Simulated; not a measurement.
# MgS (Fm-3m): H_i (bond centre, by S), q = −1, part 2 of 2

One charge state (−1) of a hydrogen interstitial in MgS (Fm-3m), run in a cell of 54 host atoms with 1 H put in.

Plane-wave PAW DFT, PBEsol; relaxation and single points of a defect supercell at fixed charge in a uniform background.

So far: Starting point; Relaxing the atoms, PBEsol.

## (3) Single point

Level of this step: plane-wave PAW DFT, PBEsol; single point of a charged defect supercell on the structure relaxed with PBEsol.

The relaxed structure is kept and the sampling changed to a 2×2×2 shifted mesh. This run also reports how far each state near the gap is spread.

The sampling is now a 2×2×2 shifted mesh.

Contents of qm1.point/input.yaml:

```yaml
crystal:
  checkpoint: "../qm1.relax.run"
  host: checkpoint
total_charge: -1
basis:
  ecutwfc: 420
  xc_grid: 2
hamiltonian:
  xc: pbesol
kpoints:
  mp_grid: { grid: [2, 2, 2], shift: [0.5, 0.5, 0.5] }
scf:
  occupations: { method: fermi_dirac, width: 0.01 }
  max_iter: 100
output:
  forces: true
  eigenvalues: true
  charged_corrections:
    epsilon: 5.53
    static_epsilon: 14.81
    defect_position: [0.416667, 0.583333, 0.583333]
  eigenstates: { localisation: true }
  populations: true
  band_densities: [{ bands: [v1, v1] }, { bands: [c1, c1] }]
  write_density: true
  write_potential: true
  volumetric_format: npy
checkpoint:
  read: "../qm1.relax.run"
  write: "../qm1.point.run"
  compress: false
  write_wavefunctions: false
  write_every: 100000
```

Command:

```
> dft run input.yaml --threads 4 --pin off --max-ram 7536MiB --backend cpu --events-out ev --progress --plain --runs-dir out
```

Numbers of over 12 decimals in the logs are rounded to 6 here.

The log of the run:

```text
[...]
crystal.checkpoint: the structure is that of <dir>, a `relax` run, at its step 18: its result, under pbesol at a charge of -1 e; 55 atoms read, 0 with a starting moment; crystal.structure_sha256 for this input is
[...]
Crystal: 55 atoms, lattice volume = 939.229 Å³
Basis set: ecut = 420 eV, 18197 PW (Γ), exchange–correlation on 150×150×150 points (8 copies of the dense FFT grid, shifted against one another)
Bands: 272, of which v1, the nominal top of the filled ones, is band 217 counted from 1 (216 counted from 0)
Symmetry: 1 space group operations
[...]
k-points: 4 of 8 (time reversal used)
[...]
iter 1 solved again at ethr=2.17e-5 eV; its pass at ethr=3.10e-3 eV (dr2=9.41e-2 eV) is discarded
[...]
SCF iter   6: F=-75602.574890 eV  HF=-75602.574890 eV  |F-HF|=5.25e-9  |Δ(HF+E_count)|=   3.67e-7  Δρ=2.67e-6  dr2=5.15e-8  ethr=2.30e-11  ⟨swp⟩=17.2  Hψ=10211  notcnv=0
SCF 1 converged in 6 iterations: F = -75602.574890 eV  dr2 = 5.15e-8
[...]
SCF converged after 6 iterations
Free energy (F): -75602.574890 eV
[...]
Internal energy: -75602.574890 eV  (E = F + TS)
E sigma→0 (E₀):  -75602.574890 eV
Fermi energy:    8.740847 eV
[...]
--- Forces (eV/Å), atoms counted from 1 ---
  atom   1  Mg    -0.00618985     0.00044529     0.00009427
  atom   2  S     -0.03918687     0.00825469     0.00820583
  [... 9 atoms left out ...]
  atom  12  S      0.07328162     0.07109001     0.01186010
  [... 15 atoms left out ...]
  atom  28  S      0.00927864     0.07686653     0.07657774
  atom  29  Mg     0.01616675    -0.03126204     0.01486713
  atom  30  S      0.01881932     0.01488615     0.01579773
  [... 2 atoms left out ...]
  atom  33  Mg     0.01486852     0.01370980    -0.03045947
  atom  34  S      0.01796285     0.01575449     0.01542744
  atom  35  Mg    -0.02955588    -0.02539368    -0.02477168
  [... 11 atoms left out ...]
  atom  47  Mg     0.01651343     0.00368663    -0.00142891
  [... 3 atoms left out ...]
  atom  51  Mg     0.01593621    -0.00175447     0.00402242
  [... 3 atoms left out ...]
  atom  55  H     -0.11344575    -0.11641730    -0.11686299
  max |Σ_I F_I| component: 1.27e-5 eV/Å
--- Charged-cell corrections in eV (Makov–Payne, q = -1.000 e, ε = 5.530 of the electrons, 14.810 with the ions) ---
[...]
E_corr1          = +0.383983  (monopole, q²α_M/2εL)
  F Makov-Payne    = n/a  (the rows are of the electrons' constant alone; dft place-levels tells what screens the charge)
[...]
--- Band table (eV) ---
[...]
[... further k-points left out ...]
--- Löwdin populations: 55 sites ---
  site symbol       q [e]
     0     Mg      8.5689
     1      S      7.2916
  [... 9 atoms left out ...]
    11      S      7.2785
  [... 15 atoms left out ...]
    27      S      7.2784
    28     Mg      8.5475
    29      S      7.2838
  [... 2 atoms left out ...]
    32     Mg      8.5475
    33      S      7.2838
    34     Mg      8.5437
  [... 11 atoms left out ...]
    46     Mg      8.5633
  [... 3 atoms left out ...]
    50     Mg      8.5633
  [... 3 atoms left out ...]
    54      H      1.7331
  spilling = 0.010049 (of n_electrons = 434.000000)
--- Band densities, each state counted as filled ---
  window                                       electrons  max residual (eV)  cut levels
  bands: [v1, v1]                               2.000000             1.3e-9           0
  bands: [c1, c1]                               2.000000             4.8e-4           0
```

The job ended after 91 s (4 threads of Arm Neoverse V1, shared host; peak memory 4.4 GiB; 5.6 min of CPU time).

Under PBEsol at a 2×2×2 shifted mesh the largest force component on this structure is 0.12 eV/Å, so it isn't at rest in these settings.

From eigenstates.tsv, first k-point; energies on the run's zero. The participation number counts the atoms that a state is spread over, of 55; bands count from 0.

| spin | band | energy (eV) | occupation | participation | largest share on | share |
| --- | --- | --- | --- | --- | --- | --- |
| both | 211 | 6.065 | 2.00 | 26.2 | S2 | 0.06 |
| both | 212 | 6.179 | 2.00 | 33.7 | S40 | 0.04 |
| both | 213 | 6.179 | 2.00 | 33.7 | S2 | 0.05 |
| both | 214 | 6.459 | 2.00 | 33.2 | S40 | 0.05 |
| both | 215 | 6.459 | 2.00 | 33.2 | S2 | 0.05 |
| both | 216 | 7.643 | 2.00 | 6.0 | H55 | 0.35 |
| both | 217 | 9.996 | 0.00 | 35.7 | Mg37 | 0.07 |
| both | 218 | 10.044 | 0.00 | 40.7 | Mg17 | 0.04 |
| both | 219 | 10.044 | 0.00 | 40.7 | Mg29 | 0.05 |
| both | 220 | 10.342 | 0.00 | 44.6 | Mg29 | 0.04 |
| both | 221 | 10.342 | 0.00 | 44.6 | Mg17 | 0.05 |

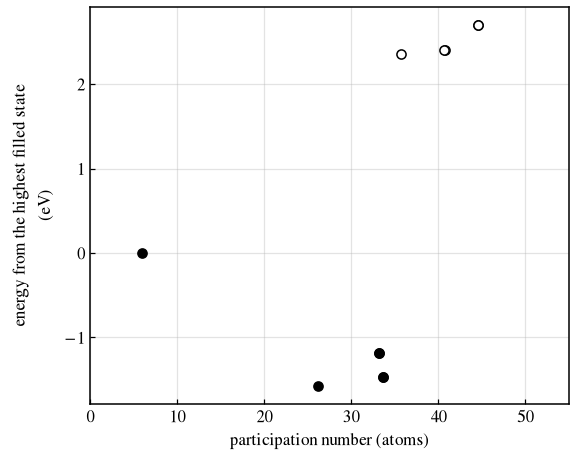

States next to the filling edge at the first k-point: energy against spread. Filled marks are occupied, open marks empty.

Under PBEsol at the first k-point of a 2×2×2 shifted mesh, the highest filled state is spread over 6 of 55 atoms, and the lowest empty one, 2.35 eV above it, is spread over 36 of 55 atoms.

Löwdin populations of the atoms near the centre, and their excess over far atoms of the same element, which can also hold differences between inequivalent host sites (the log counts sites from 0):

| atom | distance from the centre (Å) | electrons | excess |
| --- | --- | --- | --- |
| Mg35 | 1.19 | 8.544 | -0.022 |
| S28 | 1.49 | 7.278 | -0.010 |
| H55 | 1.68 | 1.733 | - |
| Mg29 | 2.67 | 8.547 | -0.018 |
| Mg33 | 2.68 | 8.547 | -0.018 |
| S30 | 2.88 | 7.284 | -0.004 |
| S34 | 2.88 | 7.284 | -0.004 |
| Mg47 | 2.94 | 8.563 | -0.002 |

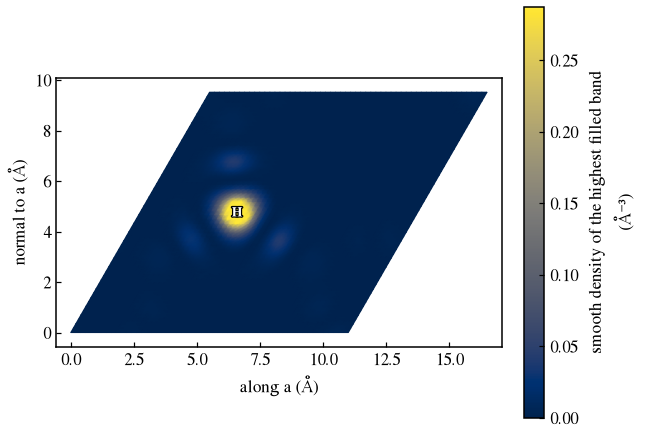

Smooth density of the highest filled band in the ac plane at fractional y = 0.583, through the centre, with atoms of H within 0.45 Å of it.

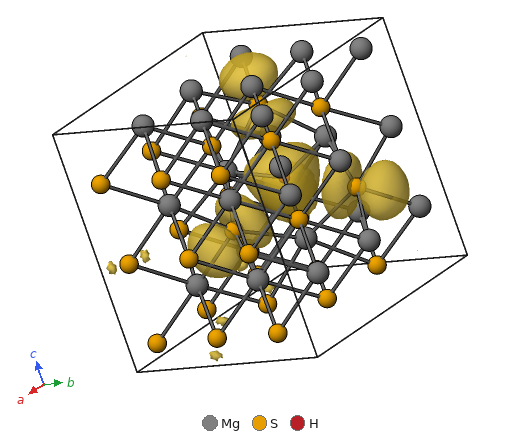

Surface of smooth density of the highest filled band = 0.013 Å⁻³, which holds about 70 % of the integral of its size.

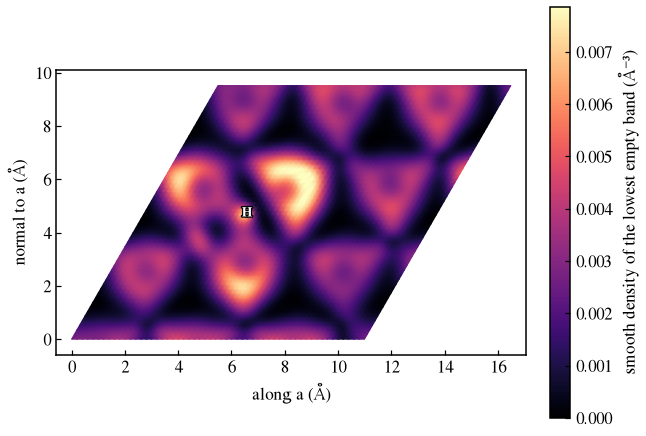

Smooth density of the lowest empty band in the ac plane at fractional y = 0.583, through the centre, with atoms of H within 0.45 Å of it.

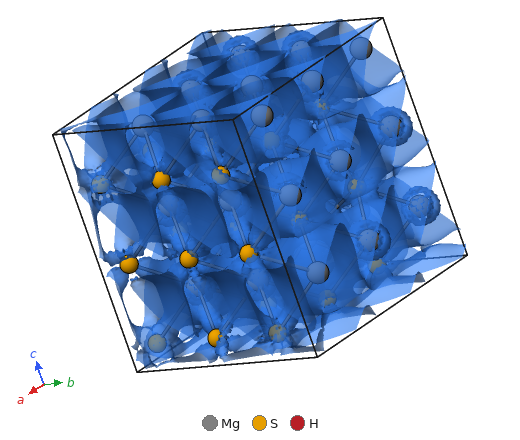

Surface of smooth density of the lowest empty band = 0.0022 Å⁻³, which holds about 70 % of the integral of its size.

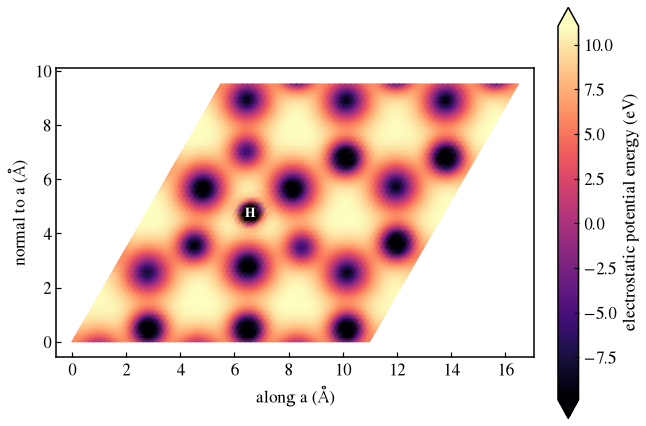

Electrostatic potential energy in the ac plane at fractional y = 0.583, through the centre, with atoms of H within 0.45 Å of it. With pseudopotentials it is smooth inside the atoms' cores, unlike the true potential.

From the caveats of place-levels on the PBEsol run of this state at a 2×2×2 shifted mesh, each cut to its opening words:

- charge −1: its alignment with the host at atomic sites is doubtful: the cell is too small to show whether the defect's potential has decayed: take a larger one
- charge −1: the far atoms show a dipole or second moment of the defect's charge, for which the correction takes or leaves out 0.194 eV: further moments aren't read, and [...]
- charge −1: its displacements don't fall off away from the defect: farther atoms stand 0.035 Å off the host's places

## (4) What came out

```yaml
charge: −1
total_moment: none, the run has no spin polarisation
energy_gained_in_the_first_finished_relaxation_of_this_state_as_set_up: 4.89 eV, from the start as set up
largest_displacement_from_the_places_given_at_the_start: 1.69 Å
neighbours_of_h55: Mg 1.91, Mg 2.06, Mg 2.06, Mg 2.06, S 2.45, S 2.45, S 2.45 Å
correction_by_place_levels_image_charge_and_alignment_pbesol: 0.11 eV
highest_filled_state_at_the_first_k_point: spread over 6 of 55 atoms
lowest_empty_state_at_the_first_k_point: 2.35 eV above it, spread over 36 of 55 atoms
```

What this shows: At charge −1 the cell relaxes by 4.89 eV from its start (a figure that depends in part on that start) in its first finished relaxation; after the last one (PBEsol) atoms stand up to 1.69 Å from the places given at the start; at the first k-point the highest filled state is spread over 6 of 55 atoms and the lowest empty one lies 2.35 eV above it. place-levels (PBEsol) holds charge −1 at 0 μB, and puts (0/−1) at 1.92 eV (no change of the lowest state) above the valence top, with a gap of 2.73 eV. The energy fell by 4.888 eV from the randomly displaced start; against the sites as typed, H55 ends farthest off, by 1.69 Å, once the mean shift is taken out. H55 ends 1.68 Å from where it was put, so the defect's name tells the start alone. Against a neutral run at the same places, place-levels reads the difference in charge as narrow (1.01 Å where it is widest against the cell, wide from 1.55 Å); the carrier so read can be that of either run. What this leaves open: PBEsol makes the gap too small and tends to spread out bound carriers; force components of up to 0.12 eV/Å remain in a run at the final settings.

[Logs are printed without paths, hosts, clocks, repeated set-up lines and the standing remarks that a program may print on its own settings, such as how far it seeks lower states.]

[Hosts, paths, dates, database ids (printed as entryN), source tags and the programs' standing remarks are cut or masked in the printed files.]

[A defect's name tells the site on which it was built; relaxed atoms can leave that site.]

[For some hosts the program warned that the k-mesh of the response run may be too coarse for force constants and the static dielectric constant; such warnings are not shown here.]
